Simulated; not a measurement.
## FeCo₃: geometry relaxation (part 1 of 2)

- system: FeCo₃ (4 atoms in the cell)
- method: DFT PBE, scalar-relativistic, plane waves, PAW, no spin polarisation

The structure derives from a Materials Project entry. It belongs to a series of runs on one base structure; here: no spin polarisation. Figures and captions count atoms from 1; the log counts them from 0 in places.

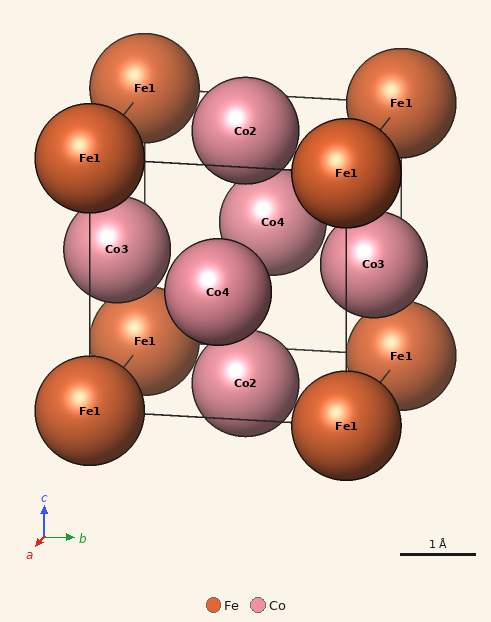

*The starting structure (spheres-only view of the cell of the calculation, seen slightly off an axis; atoms are numbered from 1 in the order of the input).*

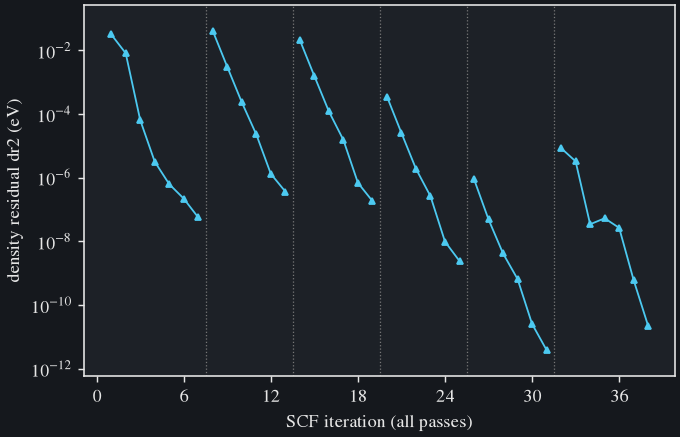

*Convergence of the self-consistent field: density residual dr2 against the SCF iteration. The dotted lines part the SCF passes of the relaxation: geometry steps, rejected trials and re-solves on a re-selected basis.*

The 6 passes take 6 to 7 iterations each, 38 in all.

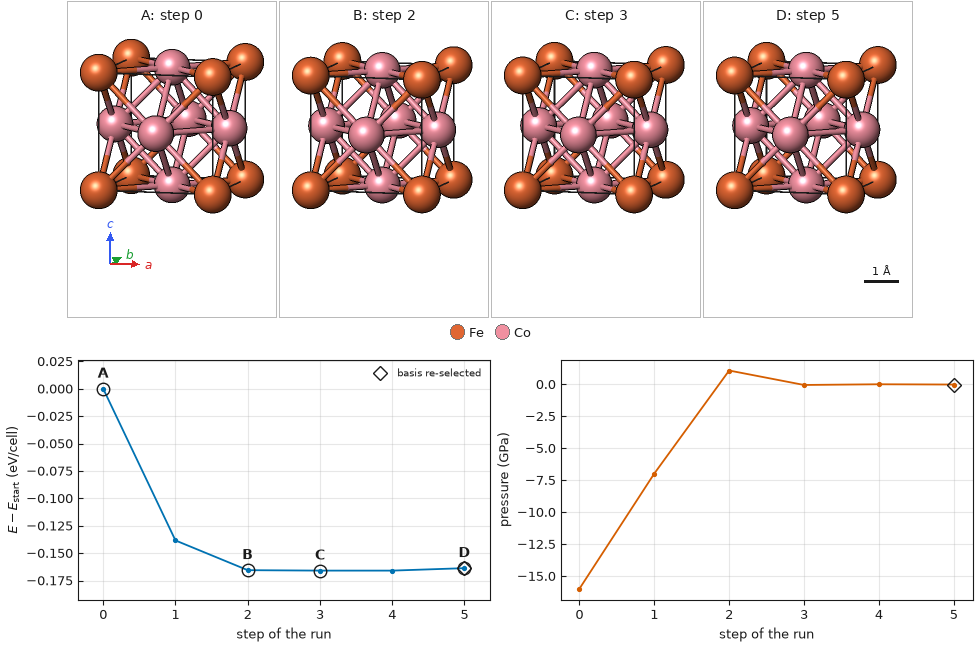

*Frames of the relaxation (ball-and-stick view of the cell of the calculation, seen slightly off an axis) above the curves, on which the letters mark them (the first geometry is step 0 here and step 1 in the log).*

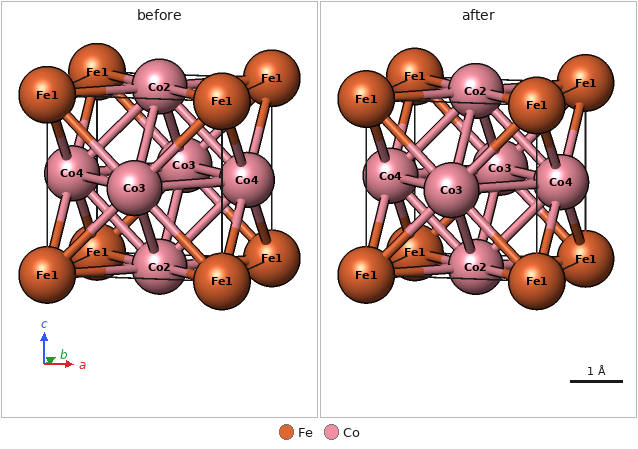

*Before (left) and after (right) the relaxation, at one scale (ball-and-stick view of the cell of the calculation, seen slightly off an axis).*

After 4 geometry steps the energy has fallen by 0.166 eV per cell of the calculation. All forces vanish by symmetry, so only the cell relaxes. The pressure goes from −15.99 to −0.02 GPa. No atom moves by more than 0.005 Å relative to the cell. The drawn cell changes as follows: a = b = c 3.536 → 3.452 Å (−2.4 %); the volume changes by −6.9 %. Distances before and after: Co2–Co3 2.500 → 2.441 Å, Fe1–Co2 2.500 → 2.441 Å. The space group stays Pm-3m (No. 221). A last SCF at the same geometry on a re-selected plane-wave basis shifts the energy by +2.2 meV per cell of the calculation. (Atoms are counted from 1 in the order of the input.)

The input and output of the run follow.

**Input**
```yaml
crystal:
  lattice:
    - [3.53570262, 0.0, 0.0]
    - [0.0, 3.53570262, 0.0]
    - [0.0, 0.0, 3.53570262]
  atoms:
    - { symbol: Fe, position: [0.0, 0.0, 0.0] }
    - { symbol: Co, position: [0.5, 0.5, 0.0] }
    - { symbol: Co, position: [0.5, 0.0, 0.5] }
    - { symbol: Co, position: [0.0, 0.5, 0.5] }
basis:
  ecutwfc: 420
kpoints:
  mp_grid: { grid: [12, 12, 12] }
hamiltonian:
  xc: pbe
scf:
  occupations: { method: gaussian, width: 0.1 }
  lower_state_search: "off"
output:
  forces: true
  stress: true
  eigenvalues: true
relax:
  adjacent_minimum: "off"
  f_tol: 0.01
  max_steps: 60
  cell: { stress_tol: 0.05 }
```

Run as:
```bash
dft run input.yaml --threads 1 --pin off --max-ram 2560MiB --backend cpu --events-out ev --progress --plain --runs-dir out
```

**The program's output**
```
Engine: dft, x86_64-unknown-linux-gnu
Pseudopotentials: kind: paw
Pseudopotential: Fe, paw, valence charge 16, recommended cutoff 420 eV (normal), Fe.paw
Pseudopotential: Co, paw, valence charge 17, recommended cutoff 420 eV (normal), Co.paw
Functional definition: PBE
  parameter kappa = 0.804
  parameter beta = 0.06672455060314922
  exchange = pbe_x(kappa = kappa, mu = beta*pi^2/3)
  correlation = pbe_c(beta = beta)
Crystal: 4 atoms, lattice volume = 44.201 Å³
Basis set: ecut = 420 eV, 847 PW (Γ), exchange–correlation on 48×48×48 points (8 copies of the dense FFT grid, shifted against one another)
Bands: 41, of which v1, the nominal top of the filled ones, is band 34 counted from 1 (33 counted from 0)
Symmetry: 48 space group operations
Space group: Pm-3m (ITA 221), of the structure as read, at distance tolerance 3.5e-5 Å
k-points: 84 of 1728
Non-local potential: Fe, projectors of the file, l = 0: 3, l = 1: 2, l = 2: 3, l = 3: 1
Non-local potential: Co, projectors of the file, l = 0: 3, l = 1: 2, l = 2: 3, l = 3: 1
PAW form: soft (Blöchl's): semilocal exchange-correlation on the pseudo side does not see the compensation charge
PAW one-centre angular grid: Fe, 590 points (default); XC on 64 Gauss nodes
PAW one-centre angular grid: Co, 590 points (default); XC on 64 Gauss nodes
Initial density: superposition of atomic densities (neutral atoms: chi_scale 0, normalization atom), corrected by the library's trained network
Initial wavefunctions: pseudopotential atomic-orbital guess
Functional: x = pbe(κ = 0.804, μ = 0.2195149727645171), c = pbe(β = 0.06672455060314922)
SCF iter   1: F=—  HF=-19858.038714 eV  |F-HF|=—  |Δ(HF+E_count)|=         —  Δρ=8.93e-3  dr2=3.19e-2  ethr=1.77e-3  ⟨swp⟩=4.8  Hψ=10193  notcnv=0
preconditioner: auto → Kerker (q_TF=auto, 2.924 Å⁻¹)  [metal: Δε(μ)=0.007 eV  Ē_g=4.813 eV  σ=0.100 eV  W_gap=0.04  n_scr=18 (ndim 8)  ℏωp=33.0 eV  f_vac=0.000  D(μ)=8.78/eV (n_scr^D=170)]
SCF iter   2: F=—  HF=-19858.039581 eV  |F-HF|=—  |Δ(HF+E_count)|=   8.67e-4  Δρ=4.35e-3  dr2=8.17e-3  ethr=4.76e-5  ⟨swp⟩=1.2  Hψ=4148  notcnv=0
SCF iter   3: F=—  HF=-19858.039529 eV  |F-HF|=—  |Δ(HF+E_count)|=   5.21e-5  Δρ=4.20e-4  dr2=6.47e-5  ethr=1.22e-5  ⟨swp⟩=1.0  Hψ=3395  notcnv=0
SCF iter   4: F=—  HF=-19858.039280 eV  |F-HF|=—  |Δ(HF+E_count)|=   2.49e-4  Δρ=1.40e-4  dr2=3.19e-6  ethr=9.66e-8  ⟨swp⟩=2.0  Hψ=4901  notcnv=0
SCF iter   5: F=—  HF=-19858.039282 eV  |F-HF|=—  |Δ(HF+E_count)|=   1.40e-6  Δρ=4.45e-5  dr2=6.25e-7  ethr=4.76e-9  ⟨swp⟩=2.0  Hψ=6146  notcnv=0
SCF iter   6: F=—  HF=-19858.039282 eV  |F-HF|=—  |Δ(HF+E_count)|=   5.75e-8  Δρ=2.29e-5  dr2=2.20e-7  ethr=9.33e-10  ⟨swp⟩=1.0  Hψ=3395  notcnv=0
SCF iter   7: F=-19858.039282 eV  HF=-19858.039282 eV  |F-HF|=4.93e-8  |Δ(HF+E_count)|=   4.61e-9  Δρ=1.12e-5  dr2=5.61e-8  ethr=1.49e-10  ⟨swp⟩=5.8  Hψ=11250  notcnv=0
SCF 1 converged in 7 iterations: F = -19858.039282 eV  dr2 = 5.61e-8
  greatest PAW one-centre occupation: 1.000 electrons in one spin orbital (limit 2), on the Fe atom at site 0 (counted from 0), in its partial waves of l = 0
relax step   1: F+E_penalty+E_count = -19858.03928162 eV  Δ(F+E_penalty+E_count) = +0.000e0 eV  max|allowed force component| = 1.256e-28 eV/Å  Δτ_max = 0.0000 Å  P = -15.993 GPa  Ω = 44.201 Å³  (7 SCF iters, dr2 threshold 1.00e-7 eV, accepted)
Crystal: 4 atoms, lattice volume = 42.324 Å³
Basis set: ecut = 420 eV, 799 PW (Γ), exchange–correlation on 48×48×48 points (8 copies of the dense FFT grid, shifted against one another)
Initial density: handed on by an earlier stage of this run
Initial wavefunctions: those handed on with the density
iter 1 solved again at ethr=5.84e-5 eV; its pass at ethr=3.10e-3 eV (dr2=3.92e-2 eV) is discarded
SCF iter   1: F=—  HF=-19858.185639 eV  |F-HF|=—  |Δ(HF+E_count)|=         —  Δρ=1.22e-2  dr2=4.10e-2  ethr=5.84e-5  ⟨swp⟩=1.0  Hψ=14259  notcnv=0
preconditioner: auto → Kerker (q_TF=auto, 2.945 Å⁻¹)  [metal: Δε(μ)=0.011 eV  Ē_g=5.068 eV  σ=0.100 eV  W_gap=0.06  n_scr=18 (ndim 8)  ℏωp=33.8 eV  f_vac=0.000  D(μ)=8.14/eV (n_scr^D=146)]
SCF iter   2: F=—  HF=-19858.178458 eV  |F-HF|=—  |Δ(HF+E_count)|=   7.18e-3  Δρ=2.95e-3  dr2=3.03e-3  ethr=5.84e-5  ⟨swp⟩=2.0  Hψ=5063  notcnv=0
SCF iter   3: F=—  HF=-19858.177761 eV  |F-HF|=—  |Δ(HF+E_count)|=   6.97e-4  Δρ=8.95e-4  dr2=2.34e-4  ethr=4.52e-6  ⟨swp⟩=2.1  Hψ=4162  notcnv=0
SCF iter   4: F=—  HF=-19858.177704 eV  |F-HF|=—  |Δ(HF+E_count)|=   5.66e-5  Δρ=4.36e-4  dr2=2.28e-5  ethr=3.49e-7  ⟨swp⟩=2.0  Hψ=4887  notcnv=0
SCF iter   5: F=—  HF=-19858.177719 eV  |F-HF|=—  |Δ(HF+E_count)|=   1.48e-5  Δρ=7.70e-5  dr2=1.32e-6  ethr=3.40e-8  ⟨swp⟩=3.0  Hψ=5212  notcnv=0
SCF iter   6: F=-19858.177719 eV  HF=-19858.177719 eV  |F-HF|=2.68e-7  |Δ(HF+E_count)|=   3.92e-7  Δρ=2.86e-5  dr2=3.66e-7  ethr=5.97e-10  ⟨swp⟩=5.0  Hψ=14214  notcnv=0
SCF 2 converged in 6 iterations: F = -19858.177719 eV  dr2 = 3.66e-7
relax step   2: F+E_penalty+E_count = -19858.17771913 eV  Δ(F+E_penalty+E_count) = -1.384e-1 eV  max|allowed force component| = 3.366e-29 eV/Å  Δτ_max = 0.0000 Å  P = -6.983 GPa  Ω = 42.324 Å³  energy of the carried Pulay correction = +1.665e-3 eV  (6 SCF iters, dr2 threshold 4.00e-7 eV, accepted)
Crystal: 4 atoms, lattice volume = 40.976 Å³
iter 1 solved again at ethr=3.00e-5 eV; its pass at ethr=3.10e-3 eV (dr2=2.01e-2 eV) is discarded
SCF iter   1: F=—  HF=-19858.208898 eV  |F-HF|=—  |Δ(HF+E_count)|=         —  Δρ=8.88e-3  dr2=2.11e-2  ethr=3.00e-5  ⟨swp⟩=1.0  Hψ=14127  notcnv=0
preconditioner: auto → Kerker (q_TF=auto, 2.961 Å⁻¹)  [metal: Δε(μ)=0.008 eV  Ē_g=5.253 eV  σ=0.100 eV  W_gap=0.04  n_scr=18 (ndim 8)  ℏωp=34.3 eV  f_vac=0.000  D(μ)=7.73/eV (n_scr^D=146)]
SCF iter   2: F=—  HF=-19858.205188 eV  |F-HF|=—  |Δ(HF+E_count)|=   3.71e-3  Δρ=2.14e-3  dr2=1.56e-3  ethr=3.00e-5  ⟨swp⟩=2.4  Hψ=4589  notcnv=0
SCF iter   3: F=—  HF=-19858.204858 eV  |F-HF|=—  |Δ(HF+E_count)|=   3.30e-4  Δρ=6.78e-4  dr2=1.21e-4  ethr=2.33e-6  ⟨swp⟩=2.1  Hψ=4465  notcnv=0
SCF iter   4: F=—  HF=-19858.204846 eV  |F-HF|=—  |Δ(HF+E_count)|=   1.16e-5  Δρ=3.50e-4  dr2=1.53e-5  ethr=1.80e-7  ⟨swp⟩=2.4  Hψ=6228  notcnv=0
SCF iter   5: F=—  HF=-19858.204853 eV  |F-HF|=—  |Δ(HF+E_count)|=   6.73e-6  Δρ=5.97e-5  dr2=6.89e-7  ethr=2.28e-8  ⟨swp⟩=2.2  Hψ=4274  notcnv=0
SCF iter   6: F=-19858.204853 eV  HF=-19858.204853 eV  |F-HF|=1.45e-7  |Δ(HF+E_count)|=   2.62e-7  Δρ=2.03e-5  dr2=1.85e-7  ethr=5.97e-10  ⟨swp⟩=5.1  Hψ=14157  notcnv=0
SCF 3 converged in 6 iterations: F = -19858.204853 eV  dr2 = 1.85e-7
relax step   3: F+E_penalty+E_count = -19858.20485299 eV  Δ(F+E_penalty+E_count) = -2.713e-2 eV  max|allowed force component| = 4.608e-29 eV/Å  Δτ_max = 0.0000 Å  P = +1.074 GPa  Ω = 40.976 Å³  energy of the carried Pulay correction = +2.907e-3 eV  (6 SCF iters, dr2 threshold 4.00e-7 eV, accepted)
Crystal: 4 atoms, lattice volume = 41.151 Å³
iter 1 solved again at ethr=3.87e-7 eV; its pass at ethr=3.10e-3 eV (dr2=2.59e-4 eV) is discarded
SCF iter   1: F=—  HF=-19858.205388 eV  |F-HF|=—  |Δ(HF+E_count)|=         —  Δρ=1.15e-3  dr2=3.55e-4  ethr=3.87e-7  ⟨swp⟩=2.0  Hψ=14052  notcnv=0
preconditioner: auto → Kerker (q_TF=auto, 2.959 Å⁻¹)  [metal: Δε(μ)=0.010 eV  Ē_g=5.223 eV  σ=0.100 eV  W_gap=0.06  n_scr=18 (ndim 8)  ℏωp=34.2 eV  f_vac=0.000  D(μ)=7.85/eV (n_scr^D=146)]
SCF iter   2: F=—  HF=-19858.205247 eV  |F-HF|=—  |Δ(HF+E_count)|=   1.41e-4  Δρ=2.74e-4  dr2=2.53e-5  ethr=3.87e-7  ⟨swp⟩=2.0  Hψ=4525  notcnv=0
SCF iter   3: F=—  HF=-19858.205242 eV  |F-HF|=—  |Δ(HF+E_count)|=   5.07e-6  Δρ=8.79e-5  dr2=1.90e-6  ethr=3.78e-8  ⟨swp⟩=2.0  Hψ=4523  notcnv=0
iter 4 did not close the SCF: its close was put off for the readings that it lacked (scf_convergence_deferred on its scf_iter line)
SCF iter   4: F=-19858.205243 eV  HF=-19858.205243 eV  |F-HF|=7.17e-8  |Δ(HF+E_count)|=   1.15e-6  Δρ=4.57e-5  dr2=2.62e-7  ethr=2.84e-9  ⟨swp⟩=2.0  Hψ=6262  notcnv=0
iter 5 did not close the SCF: its close was put off for the readings that it lacked (scf_convergence_deferred on its scf_iter line)
SCF iter   5: F=-19858.205243 eV  HF=-19858.205243 eV  |F-HF|=4.66e-10  |Δ(HF+E_count)|=   1.04e-7  Δρ=8.02e-6  dr2=9.78e-9  ethr=3.92e-10  ⟨swp⟩=2.0  Hψ=3696  notcnv=0
SCF iter   6: F=-19858.205243 eV  HF=-19858.205243 eV  |F-HF|=1.90e-9  |Δ(HF+E_count)|=   4.43e-9  Δρ=2.36e-6  dr2=2.40e-9  ethr=1.46e-11  ⟨swp⟩=1.6  Hψ=10027  notcnv=0
SCF 4 converged in 6 iterations: F = -19858.205243 eV  dr2 = 2.40e-9
relax step   4: F+E_penalty+E_count = -19858.20524340 eV  Δ(F+E_penalty+E_count) = -3.904e-4 eV  max|allowed force component| = 2.823e-29 eV/Å  Δτ_max = 0.0000 Å  P = -0.056 GPa  Ω = 41.151 Å³  energy of the carried Pulay correction = +2.744e-3 eV  (6 SCF iters, dr2 threshold 4.00e-7 eV, accepted)
Crystal: 4 atoms, lattice volume = 41.142 Å³
iter 1 solved again at ethr=1.02e-9 eV; its pass at ethr=3.10e-3 eV (dr2=6.85e-7 eV) is discarded
```

Time and hardware: the PBE cell relaxation behind this (4 atoms in its input) needed 48 s of wall time on one thread of Intel Xeon Platinum 8259CL (Skylake/Cascade Lake), with a peak memory of 0.49 GiB. The host was shared, so the time is rough. The program was a development build.
